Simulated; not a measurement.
# Phonons of BaHg under compression and expansion

BaHg, cubic, space group Pm3̄m (No. 221), with a = 4.088 Å. Phonons computed with PBEsol in the unnamed code at this volume V and at 0.97 and 1.03 V.

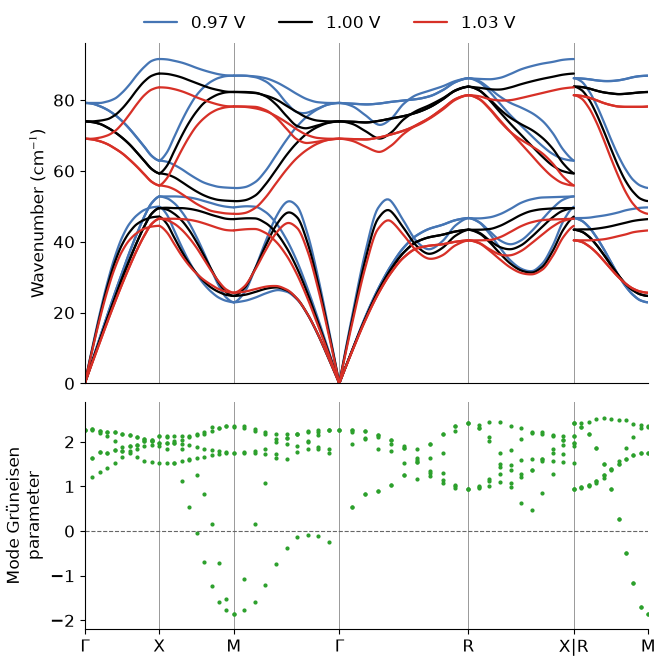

From 97 to 103 % of the volume the highest frequency goes from 91.6 cm⁻¹ to 83.6 cm⁻¹. Not every branch softens on expansion: branch 1 between M and Γ, about 30 % of the way from M hardens. The lower panel gives the mode Grüneisen parameters, −d ln ω / d ln V, one dot for each branch and wavevector. Their median on this path is 1.84. The lowest, −1.9, is negative: that mode hardens when the crystal expands.

The run says nothing on whether this crystal structure is the stable one.

Measured cost of this study's runs, whether or not they are used above (unnamed code, PBEsol, BaHg, 2 atoms, cutoff 420 eV), all on 4 threads of Arm Neoverse V1, shared host:

| run | k-mesh | q-mesh | runs | wall time |
| --- | --- | --- | --- | --- |
| SCF | 4×4×4 | – | 1 | 1.1 s |
| cell relaxation | 10×10×10 | – | 1 | 6.9 s |
| cell relaxation | 12×12×12 | – | 1 | 5.8 s |
| DFPT phonons | 12×12×12 | – | 1 | 19 s |
| DFPT phonons | 12×12×12 | 4×4×4 | 3 | 9.6 to 10 min each |
| SCF | 12×12×12 | – | 2 | 1.9 to 2.2 s each |
